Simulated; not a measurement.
## The vacancy V_H (site 1) in BeH2 (Ibam) at charge 0

Wanted: the geometry of V_H (site 1) at charge 0 in BeH2 (Ibam), and the states that it brings. We take a cell of 72 host atoms with 1 H taken out.

Main program and level: unnamed code; plane-wave PAW DFT, PBEsol; relaxation and single points of a defect supercell.

## (1) Set-up

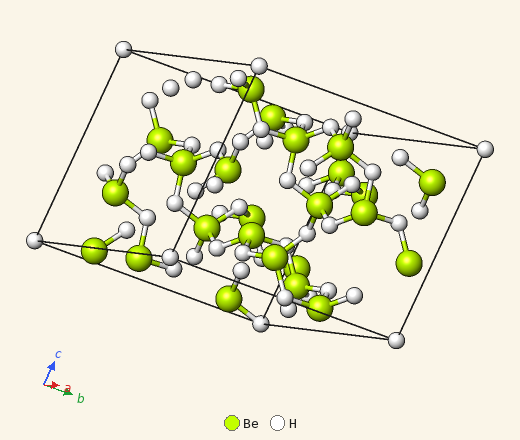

Start, viewed slightly off an axis; beryllium green, hydrogen white. Bonds to atoms that aren't drawn are left out. Some periodic images of atoms are drawn too.

The cell holds 71 atoms: 24 Be and 47 H. Its edges and angles: a = 11.555 Å, b = 8.530 Å, c = 9.625 Å, α = 78.8°, β = 46.4°, γ = 54.8°. It derives from BeH2 (space group Ibam). Nearest the centre at fractional (0.751, 0.403, 0.338): Be12 at 1.43 Å, Be4 at 1.44 Å, H32 at 2.13 Å, H39 at 2.32 Å, H52 at 2.33 Å, H48 at 2.38 Å, H68 at 2.41 Å, H60 at 2.48 Å.

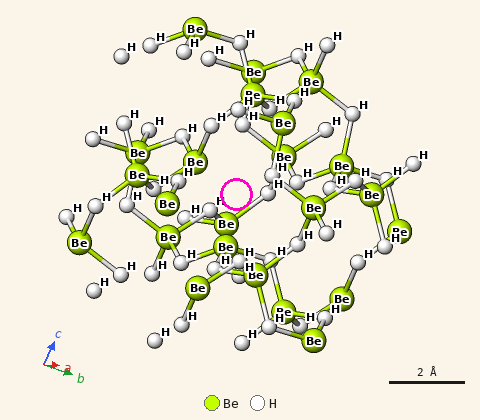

The atoms within 5 Å of the centre. A ring marks the centre wherever it is empty. Bonds to atoms that aren't drawn are left out.

The host's dielectric constants go in as inputs: (3.63, 3.74, 3.59) for the electrons alone, (4.37, 5.16, 5.26) with the ions, from a response run on this crystal (DFPT, PBEsol) at that run's own cell.

The cell's shortest repeat is 8.0 Å.

The run is spin-polarised, with the moment locked to 1 μB.

## (2) Relaxing the atoms, PBEsol

Each atom starts 0.03 Å or so off its site in a random direction. Forces are taken at the zone centre alone. The electron count is odd, so at least one spin is unpaired; this run locks the moment at 1 μB.

q0_M1.relax_smeared/input.yaml reads:

```yaml
crystal:
  lattice:
    - [0.0, 8.75735955, 7.53777216]
    - [3.99332615, 0.0, 7.53777216]
    - [3.99332615, 8.75735955, 0.0]
  atoms:
    - { symbol: Be, position: [0.125, 0.625, 0.375] }
    - { symbol: Be, position: [0.375, 0.875, 0.625] }
    - { symbol: Be, position: [0.625, 0.125, 0.875] }
    - { symbol: Be, position: [0.875, 0.375, 0.125] }
    - { symbol: Be, position: [0.125, 0.625, 0.875] }
    - { symbol: Be, position: [0.375, 0.875, 0.125] }
    - { symbol: Be, position: [0.625, 0.125, 0.375] }
    - { symbol: Be, position: [0.875, 0.375, 0.625] }
    - { symbol: Be, position: [0.02468412, 0.47531588, 0.64340939] }
    - { symbol: Be, position: [0.27468412, 0.72531588, 0.89340939] }
    - { symbol: Be, position: [0.52468412, 0.97531588, 0.14340939] }
    - { symbol: Be, position: [0.77468412, 0.22531588, 0.39340939] }
    - { symbol: Be, position: [0.14340939, 0.35659061, 0.02468412] }
    - { symbol: Be, position: [0.39340939, 0.60659061, 0.27468412] }
    - { symbol: Be, position: [0.64340939, 0.85659061, 0.52468412] }
    - { symbol: Be, position: [0.89340939, 0.10659061, 0.77468412] }
    - { symbol: Be, position: [0.10659061, 0.89340939, 0.22531588] }
    - { symbol: Be, position: [0.35659061, 0.14340939, 0.47531588] }
    - { symbol: Be, position: [0.60659061, 0.39340939, 0.72531588] }
    - { symbol: Be, position: [0.85659061, 0.64340939, 0.97531588] }
    - { symbol: Be, position: [0.22531588, 0.77468412, 0.60659061] }
    - { symbol: Be, position: [0.47531588, 0.02468412, 0.85659061] }
    - { symbol: Be, position: [0.72531588, 0.27468412, 0.10659061] }
    - { symbol: Be, position: [0.97531588, 0.52468412, 0.35659061] }
    - { symbol: H, position: [0.16190418, 0.99209117, 0.24854513] }
    - { symbol: H, position: [0.41190418, 0.24209117, 0.49854513] }
    - { symbol: H, position: [0.66190418, 0.49209117, 0.74854513] }
    - { symbol: H, position: [0.91190418, 0.74209117, 0.99854513] }
    - { symbol: H, position: [0.00790883, 0.83809582, 0.40254049] }
    - { symbol: H, position: [0.25790883, 0.08809582, 0.65254049] }
    - { symbol: H, position: [0.50790883, 0.33809582, 0.90254049] }
    - { symbol: H, position: [0.75790883, 0.58809582, 0.15254049] }
    - { symbol: H, position: [0.24854513, 0.59745951, 0.66190418] }
    - { symbol: H, position: [0.49854513, 0.84745951, 0.91190418] }
    - { symbol: H, position: [0.74854513, 0.09745951, 0.16190418] }
    - { symbol: H, position: [0.99854513, 0.34745951, 0.41190418] }
    - { symbol: H, position: [0.09745951, 0.74854513, 0.99209117] }
    - { symbol: H, position: [0.34745951, 0.99854513, 0.24209117] }
    - { symbol: H, position: [0.59745951, 0.24854513, 0.49209117] }
    - { symbol: H, position: [0.84745951, 0.49854513, 0.74209117] }
    - { symbol: H, position: [0.21958051, 0.78041949, 0.46069034] }
    - { symbol: H, position: [0.46958051, 0.03041949, 0.71069034] }
    - { symbol: H, position: [0.71958051, 0.28041949, 0.96069034] }
    - { symbol: H, position: [0.96958051, 0.53041949, 0.21069034] }
    - { symbol: H, position: [0.21069034, 0.28930966, 0.46958051] }
    - { symbol: H, position: [0.46069034, 0.53930966, 0.71958051] }
    - { symbol: H, position: [0.71069034, 0.78930966, 0.96958051] }
    - { symbol: H, position: [0.96069034, 0.03930966, 0.21958051] }
    - { symbol: H, position: [0.03041949, 0.46958051, 0.78930966] }
    - { symbol: H, position: [0.28041949, 0.71958051, 0.03930966] }
    - { symbol: H, position: [0.53041949, 0.96958051, 0.28930966] }
    - { symbol: H, position: [0.78041949, 0.21958051, 0.53930966] }
    - { symbol: H, position: [0.03930966, 0.96069034, 0.78041949] }
    - { symbol: H, position: [0.28930966, 0.21069034, 0.03041949] }
    - { symbol: H, position: [0.53930966, 0.46069034, 0.28041949] }
    - { symbol: H, position: [0.78930966, 0.71069034, 0.53041949] }
    - { symbol: H, position: [0.15254049, 0.50145487, 0.25790883] }
    - { symbol: H, position: [0.40254049, 0.75145487, 0.50790883] }
    - { symbol: H, position: [0.65254049, 0.00145487, 0.75790883] }
    - { symbol: H, position: [0.90254049, 0.25145487, 0.00790883] }
    - { symbol: H, position: [0.00145487, 0.65254049, 0.58809582] }
    - { symbol: H, position: [0.25145487, 0.90254049, 0.83809582] }
    - { symbol: H, position: [0.50145487, 0.15254049, 0.08809582] }
    - { symbol: H, position: [0.75145487, 0.40254049, 0.33809582] }
    - { symbol: H, position: [0.24209117, 0.41190418, 0.84745951] }
    - { symbol: H, position: [0.49209117, 0.66190418, 0.09745951] }
    - { symbol: H, position: [0.74209117, 0.91190418, 0.34745951] }
    - { symbol: H, position: [0.99209117, 0.16190418, 0.59745951] }
    - { symbol: H, position: [0.08809582, 0.25790883, 0.00145487] }
    - { symbol: H, position: [0.33809582, 0.50790883, 0.25145487] }
    - { symbol: H, position: [0.58809582, 0.75790883, 0.50145487] }
    - { symbol: H, position: [0.83809582, 0.00790883, 0.75145487] }
  supercell: [1, 1, 1]
  defects: [{ vacancy: 63 }]
basis:
  ecutwfc: 420
  xc_grid: 2
hamiltonian:
  xc: pbesol
kpoints:
  mp_grid: { grid: [1, 1, 1] }
magnetization:
  spin_polarized: true
  initial_magnetization: 1
  spin_locking: { lock_magnetization: hard }
scf:
  occupations: { method: fermi_dirac, width: 0.01 }
  max_iter: 100
output:
  forces: true
  charged_corrections: { epsilon: [3.63, 3.74, 3.59], static_epsilon: [4.37, 5.16, 5.26] }
relax:
  f_tol: 0.01
  max_steps: 80
  random_displacement: { amplitude: 0.03, seed: 7 }
checkpoint:
  write: "../q0_M1.relax_smeared.run"
  compress: false
  write_wavefunctions: true
  write_every: 100000
```

Started as:

```console
$ dft run input.yaml --threads 4 --pin off --max-ram 7536MiB --backend cpu --events-out ev --progress --plain --runs-dir out
```

Numbers of over 12 decimals in the logs are rounded to 6 here.

The program printed:

```text
[... repeated set-up lines and file paths are left out, and long positions are rounded to six places ...]
Engine: dft, x86_64-unknown-linux-gnu
Pseudopotentials: kind: paw
Pseudopotential: Be, paw, valence charge 2, recommended cutoff 420 eV (normal), Be.paw
Pseudopotential: H, paw, valence charge 1, recommended cutoff 420 eV (normal), H.paw
Functional definition: PBEsol
  exchange = pbesol_x
  correlation = pbesol_c
Crystal: 71 atoms, lattice volume = 527.207 Å³
Basis set: ecut = 420 eV, 10305 PW (Γ), exchange–correlation on 160×120×144 points (8 copies of the dense FFT grid, shifted against one another)
Bands: 119, of which v1, the nominal top of the filled ones, is band 48 counted from 1 (47 counted from 0)
Symmetry: 1 space group operations
k-points: 1
Non-local potential: Be, projectors of the file, l = 0: 2, l = 1: 2, l = 2: 1
Non-local potential: H, projectors of the file, l = 0: 2, l = 1: 1
PAW form: soft (Blöchl's): semilocal exchange-correlation on the pseudo side does not see the compensation charge
PAW frozen core: Be, regenerated for the run's functional, and the local potential with it (the file was generated under x = pbe(κ = 0.804, μ = 0.219515), c = pbe(β = 0.066725))
PAW one-centre angular grid: Be, 110 points (default); XC on 64 Gauss nodes
PAW one-centre angular grid: H, 110 points (default); XC on 64 Gauss nodes
Initial density: superposition of atomic densities (chi_scale 0.1, normalization cell, long waves kept (reshape's long-wave potential 0.02 eV rms))
Starting moments: Σ|m| = 1 μB on 71 of 71 sites
Initial wavefunctions: pseudopotential atomic-orbital guess
Functional: x = pbesol(κ = 0.804, μ = 0.123457), c = pbesol(β = 0.046)
SCF iter   1: F=—  HF=-2914.884271 eV  |F-HF|=—  |Δ(HF+E_count)|=         —  Δρ=4.40e-2 (↑4.27e-2 ↓4.40e-2)  dr2=3.40e1  dr2_m=9.04e-2  M=1.000 μB ∫|m|=1.019 μB  β_m=0.30  ethr=3.10e-3  ⟨swp⟩=7.0  Hψ=1410  notcnv=0  defer=48
preconditioner: auto → Resta (q_TF=auto, 2.050 Å⁻¹)  ε∞=2.6  [insulator: Δε(μ)=1.584 eV  Ē_g=12.342 eV  σ=0.010 eV  W_gap=1.00  n_scr=78 (ndim 8)  ℏωp=15.8 eV  f_vac=0.000  D(μ)=0.00/eV (n_scr^D=0)  ε∞_Penn≈2.6]
spin=Collinear: Resta preconditioning applied to the charge; magnetization (m = ρ↑ − ρ↓) channel mixes plain (no charge-response kernel on spin).
SCF iter   2: F=—  HF=-2908.981869 eV  |F-HF|=—  |Δ(HF+E_count)|=    5.90e0  Δρ=3.06e-2 (↑2.96e-2 ↓3.06e-2)  dr2=1.71e1  dr2_m=5.30e-2  M=1.000 μB ∫|m|=1.018 μB  β_m=0.65  ethr=3.10e-3  ⟨swp⟩=3.0  Hψ=372  notcnv=0  defer=114
SCF iter   3: F=—  HF=-2903.245114 eV  |F-HF|=—  |Δ(HF+E_count)|=    5.74e0  Δρ=2.13e-3 (↑2.13e-3 ↓2.04e-3)  dr2=5.75e-2  dr2_m=4.33e-4  M=1.000 μB ∫|m|=1.058 μB  β_m=0.78  ethr=3.10e-3  ⟨swp⟩=2.0  Hψ=293  notcnv=0  defer=120
SCF iter   4: F=—  HF=-2903.293942 eV  |F-HF|=—  |Δ(HF+E_count)|=   4.88e-2  Δρ=5.32e-4 (↑5.32e-4 ↓5.11e-4)  dr2=5.93e-3  dr2_m=3.07e-5  M=1.000 μB ∫|m|=1.064 μB  β_m=0.89  ethr=6.06e-5  ⟨swp⟩=2.5  Hψ=361  notcnv=0  defer=135
SCF iter   5: F=—  HF=-2903.301149 eV  |F-HF|=—  |Δ(HF+E_count)|=   7.21e-3  Δρ=6.55e-5 (↑6.39e-5 ↓6.55e-5)  dr2=9.23e-5  dr2_m=6.37e-7  M=1.000 μB ∫|m|=1.066 μB  β_m=0.91  ethr=6.24e-6  ⟨swp⟩=2.0  Hψ=206  notcnv=0  defer=135
SCF iter   6: F=—  HF=-2903.301329 eV  |F-HF|=—  |Δ(HF+E_count)|=   1.80e-4  Δρ=1.70e-5 (↑1.70e-5 ↓1.70e-5)  dr2=6.03e-6  dr2_m=7.11e-8  M=1.000 μB ∫|m|=1.067 μB  β_m=0.96  ethr=9.72e-8  ⟨swp⟩=2.0  Hψ=199  notcnv=0  defer=135
SCF iter   7: F=-2903.301340 eV  HF=-2903.301340 eV  |F-HF|=3.89e-8  |Δ(HF+E_count)|=   1.12e-5  Δρ=2.86e-6 (↑2.75e-6 ↓2.86e-6)  dr2=2.07e-7  dr2_m=8.97e-10  M=1.000 μB ∫|m|=1.066 μB  ethr=2.63e-9  ⟨swp⟩=3.0  Hψ=436  notcnv=0
SCF 1 converged in 7 iterations: F = -2903.301340 eV  dr2 = 2.07e-7
  greatest PAW one-centre occupation: 0.385 electrons in one spin orbital (limit 2), on the Be atom at site 11 (counted from 0), in its partial waves of l = 0
relax step   1: F+E_penalty+E_count = -2903.30133978 eV  Δ(F+E_penalty+E_count) = +0.000e0 eV  max|allowed force component| = 6.156e-1 eV/Å  Δτ_max = 0.0000 Å  (7 SCF iters, dr2 threshold 2.50e-6 eV, accepted)
[... the SCF cycles and remarks between the steps are left out from here to the last step ...]
relax step   2: F+E_penalty+E_count = -2903.55024689 eV  Δ(F+E_penalty+E_count) = -2.489e-1 eV  max|allowed force component| = 2.663e-1 eV/Å  Δτ_max = 0.0849 Å  (5 SCF iters, dr2 threshold 2.37e-5 eV, accepted)
relax step   3: F+E_penalty+E_count = -2903.61072614 eV  Δ(F+E_penalty+E_count) = -6.048e-2 eV  max|allowed force component| = 3.086e-2 eV/Å  Δτ_max = 0.1434 Å  (6 SCF iters, dr2 threshold 4.43e-6 eV, accepted)
SCF iter   1: F=—  HF=-2903.616307 eV  |F-HF|=—  |Δ(HF+E_count)|=         —  Δρ=1.06e-3 (↑1.01e-3 ↓1.06e-3)  dr2=1.37e-2  dr2_m=3.44e-5  M=1.000 μB ∫|m|=1.071 μB  β_m=0.30  ethr=1.46e-4  ⟨swp⟩=5.5  Hψ=669  notcnv=0  defer=121
SCF iter   2: F=—  HF=-2903.614591 eV  |F-HF|=—  |Δ(HF+E_count)|=   1.72e-3  Δρ=7.54e-4 (↑7.13e-4 ↓7.54e-4)  dr2=6.86e-3  dr2_m=2.00e-5  M=1.000 μB ∫|m|=1.071 μB  β_m=0.65  ethr=1.44e-5  ⟨swp⟩=1.5  Hψ=275  notcnv=0  defer=135
SCF iter   3: F=—  HF=-2903.612907 eV  |F-HF|=—  |Δ(HF+E_count)|=   1.68e-3  Δρ=2.45e-5 (↑2.45e-5 ↓2.22e-5)  dr2=1.15e-5  dr2_m=4.33e-7  M=1.000 μB ∫|m|=1.072 μB  β_m=0.70  ethr=7.22e-6  ⟨swp⟩=2.5  Hψ=186  notcnv=0  defer=135
SCF iter   4: F=—  HF=-2903.612968 eV  |F-HF|=—  |Δ(HF+E_count)|=   6.11e-5  Δρ=8.60e-6 (↑8.60e-6 ↓7.69e-6)  dr2=1.06e-6  dr2_m=5.59e-8  M=1.000 μB ∫|m|=1.072 μB  β_m=0.85  ethr=1.21e-8  ⟨swp⟩=2.0  Hψ=185  notcnv=0  defer=135
iter 5 did not close the SCF: its close was put off for a magnetic moment that had not settled (scf_convergence_deferred on its scf_iter line)
SCF iter   5: F=-2903.612969 eV  HF=-2903.612969 eV  |F-HF|=2.68e-8  |Δ(HF+E_count)|=   7.83e-7  Δρ=1.21e-6 (↑1.11e-6 ↓1.21e-6)  dr2=2.84e-8  dr2_m=1.26e-9  M=1.000 μB ∫|m|=1.072 μB  β_m=0.91  ethr=1.05e-10  ⟨swp⟩=4.0  Hψ=475  notcnv=0
SCF iter   6: F=-2903.612969 eV  HF=-2903.612969 eV  |F-HF|=1.30e-9  |Δ(HF+E_count)|=   3.28e-8  Δρ=2.46e-7 (↑2.46e-7 ↓2.23e-7)  dr2=1.31e-9  dr2_m=5.49e-11  M=1.000 μB ∫|m|=1.072 μB  ethr=2.99e-11  ⟨swp⟩=1.0  Hψ=444  notcnv=0
SCF 4 converged in 6 iterations: F = -2903.612969 eV  dr2 = 1.31e-9
relax step   4: F+E_penalty+E_count = -2903.61296895 eV  Δ(F+E_penalty+E_count) = -2.243e-3 eV  max|allowed force component| = 8.569e-3 eV/Å  Δτ_max = 0.0420 Å  (6 SCF iters, accepted)
NSCF: frozen V_eff on 1 k-points
the band table was solved once a step of the walk had ended and its energy, with any forces and stress, was formed, with the checks that follow a solve (1411 applications of the Hamiltonian). They found nothing against the state; [...]
SCF converged after 6 iterations
Stability checked in part: among states of this total moment the steps that led to this state did not find it unstable. No probe was made; neither looks for a lower state of another moment (fixed_total_moment; see scf.lower_state_search)
Magnetization: 1.0000 μB (48.0000 up, 47.0000 down)
Absolute magnetization: 1.0725 μB (∫|ρ↑−ρ↓|, with the PAW one-centre terms)
Spin contamination: 0.0025 ħ² per cell (⟨S²⟩ above its minimum at these occupations)
Per-site moments (μB) at R_I (Å): [(0.00131786, 0.590612), (0.000307935, 0.590935), (0.000177452, 0.589738), [... 68 left out ...]
Free energy (F): -2903.612969 eV
Harris-Foulkes:  -2903.612969 eV  (|F-HF|=1.30e-9)
Internal energy: -2903.612969 eV  (E = F + TS)
E sigma→0 (E₀):  -2903.612969 eV
Fermi energy:    2.013230 (↑ 2.632695, ↓ 0.850482) eV
--- Per-component energies (eV) ---
  E_band       = -329.879301
  E_kinetic    = 1127.650273
  E_local      = -1027.013967  (includes V_loc(G=0)·N_el)
  E_nonlocal   = 183.754572
  E_hartree    = 237.272621
  E_xc         = -874.474759
  E_vxc        = -1024.798739  (∫ρ·V_xc dr)
  E_paw        = -1398.081441  (= ΣΔE_a)
  E_vpaw       = -63.955428  (= ΣTr[D̂ρ^β])
  E_aug_tail   = -0.061232  (compensation charges beyond the density's cutoff)
  E_ewald      = -1152.887787
  E_core_change = 0.228752  (= ΣΔE_core)
  E_smearing   = -0.000000  (= −TS)
  E_closure    = 0.000000  (closes the sum)
  Σ components = -2903.612969   (vs F -2903.612969, Δ=0.00e0)
--- Forces (eV/Å), atoms counted from 1 ---
  atom   1  Be     0.00114533    -0.00308195     0.00096056
  atom   2  Be    -0.00213150     0.00086174     0.00168698
  [... 1 atom left out ...]
  atom   4  Be    -0.00090048    -0.00831487    -0.00104088
  [... 7 atoms left out ...]
  atom  12  Be     0.00582426     0.00856881     0.00460943
  [... 19 atoms left out ...]
  atom  32  H     -0.00247177     0.00238342     0.00136605
  [... 6 atoms left out ...]
  atom  39  H      0.00431760     0.00366704     0.00218293
  [... 6 atoms left out ...]
  atom  46  H     -0.00165124    -0.00046572     0.00141935
  [... 1 atom left out ...]
  atom  48  H     -0.00334067     0.00040796    -0.00019625
  [... 3 atoms left out ...]
  atom  52  H     -0.00674340    -0.00251459     0.00147182
  [... 7 atoms left out ...]
  atom  60  H     -0.00607084     0.00030117     0.00269631
  [... 7 atoms left out ...]
  atom  68  H     -0.00082743    -0.00100603    -0.00301285
  [... 1 atom left out ...]
  atom  70  H     -0.00075825     0.00141989    -0.00138741
  [... 1 atom left out ...]
  max |Σ_I F_I| component: 1.13e-5 eV/Å
--- Band table (eV) ---
  k-point 0 ↑: bands = ["-8.1270", "-6.7192", "-6.6071", "-6.5654", [... 111 left out ...] "12.3433", "12.3649", "12.4058", "12.4873"]
  k-point 0 ↓: bands = ["-8.0989", "-6.6958", "-6.5896", "-6.5374", [... 111 left out ...] "12.3858", "12.3925", "12.4589", "12.5882"]
--- Relaxed structure (4 steps of the walk, 4 accepted, 0 SCFs on fresh bases) ---
  F+E_penalty+E_count = -2903.61296895 eV   max|allowed force component| = 8.569e-3 eV/Å
  atoms:
    - { symbol: Be, position: [0.125248, 0.625009, 0.375894] }
    - { symbol: Be, position: [0.374224, 0.874445, 0.626032] }
    [... 1 atom left out ...]
    - { symbol: Be, position: [0.876926, 0.371012, 0.117131] }
    [... 7 atoms left out ...]
    - { symbol: Be, position: [0.780223, 0.219438, 0.383318] }
    [... 19 atoms left out ...]
    - { symbol: H, position: [0.758852, 0.586465, 0.158197] }
    [... 6 atoms left out ...]
    - { symbol: H, position: [0.599959, 0.243287, 0.496263] }
    [... 6 atoms left out ...]
    - { symbol: H, position: [0.462818, 0.543496, 0.714593] }
    [... 1 atom left out ...]
    - { symbol: H, position: [0.966606, 0.036522, 0.213342] }
    [... 3 atoms left out ...]
    - { symbol: H, position: [0.790980, 0.242018, 0.517009] }
    [... 7 atoms left out ...]
    - { symbol: H, position: [0.904174, 0.259141, -0.008409] }
    [... 7 atoms left out ...]
    - { symbol: H, position: [0.082767, 0.253164, 0.015914] }
    [... 1 atom left out ...]
    - { symbol: H, position: [0.586611, 0.756918, 0.505078] }
    [... 1 atom left out ...]
```

Elapsed: 5.3 s, on 4 threads of AMD EPYC 9R45, shared host; peak memory 0.94 GiB; 20 s of CPU time.

Relaxation path:

| step | energy less that of the first step (eV) | largest force component (eV/Å) |
| --- | --- | --- |
| 1 | 0.0000 | 0.6156 |
| 2 | -0.2489 | 0.2663 |
| 3 | -0.3094 | 0.0309 |
| 4 | -0.3116 | 0.0086 |

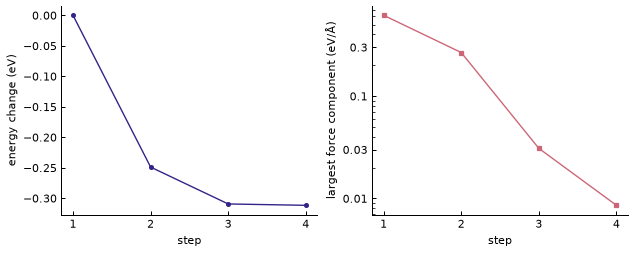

Energy and largest force along the relaxation.

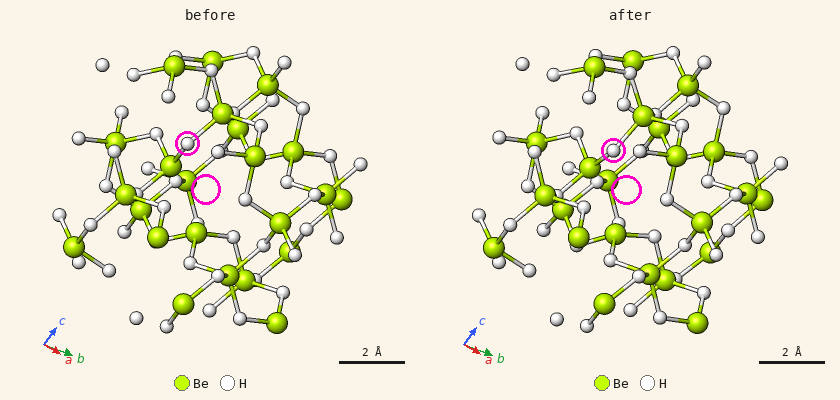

Before and after: the atoms that start within 5 Å of the centre. H52, which moves most, is ringed if it is among them. A ring with no atom in it marks the empty centre. Bonds to atoms that aren't drawn are left out.

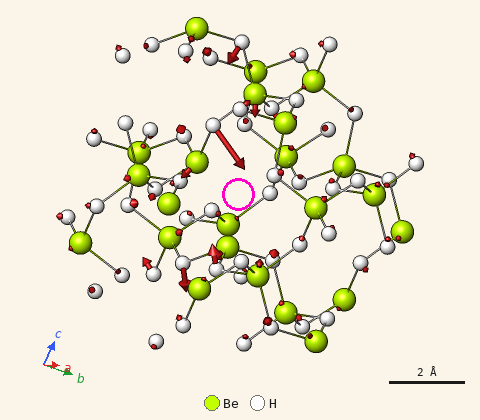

Displacements in the relaxation from the typed sites near the centre, exaggerated, the mean shift taken out; the longest in the cell stands for 0.27 Å. A ring marks the centre wherever it is empty. Bonds to atoms that aren't drawn are left out.

The atoms that moved most (Å, from the sites as typed, ahead of the random displacement, the mean shift of all atoms taken out):

| atom | dx | dy | dz | length |
| --- | --- | --- | --- | --- |
| H52 | -0.001 | -0.101 | 0.249 | 0.269 |
| H60 | -0.036 | -0.126 | 0.071 | 0.149 |
| H31 | -0.088 | -0.085 | 0.011 | 0.123 |
| H68 | 0.037 | 0.082 | -0.076 | 0.118 |
| H43 | 0.007 | 0.025 | -0.075 | 0.079 |
| Be19 | -0.042 | -0.040 | 0.052 | 0.078 |
| Be12 | -0.065 | -0.038 | -0.002 | 0.075 |
| Be4 | -0.049 | -0.050 | -0.015 | 0.071 |

The largest force component ends at 0.0086 eV/Å, within the tolerance of 0.01 eV/Å. The energy fell by 0.31 eV, counted from the randomly displaced start.

Neighbours of the ideal centre at the end:

| atom | distance (Å) |
| --- | --- |
| Be12 | 1.441 |
| Be4 | 1.489 |
| H32 | 2.089 |
| H52 | 2.121 |
| H68 | 2.331 |
| H39 | 2.343 |
| H48 | 2.400 |
| H46 | 2.470 |
| H70 | 2.525 |

(Part 1 of 2 ends here.)

[Logs are printed without paths, hosts, clocks, repeated set-up lines and the standing remarks that a program may print on its own settings, such as how far it seeks lower states.]

[Hosts, paths, dates, database ids (printed as entryN), source tags and the programs' standing remarks are cut or masked in the printed files.]

[A defect's name tells the site on which it was built; relaxed atoms can leave that site.]

[For some hosts the program warned that the k-mesh of the response run may be too coarse for force constants and the static dielectric constant; such warnings are not shown here.]
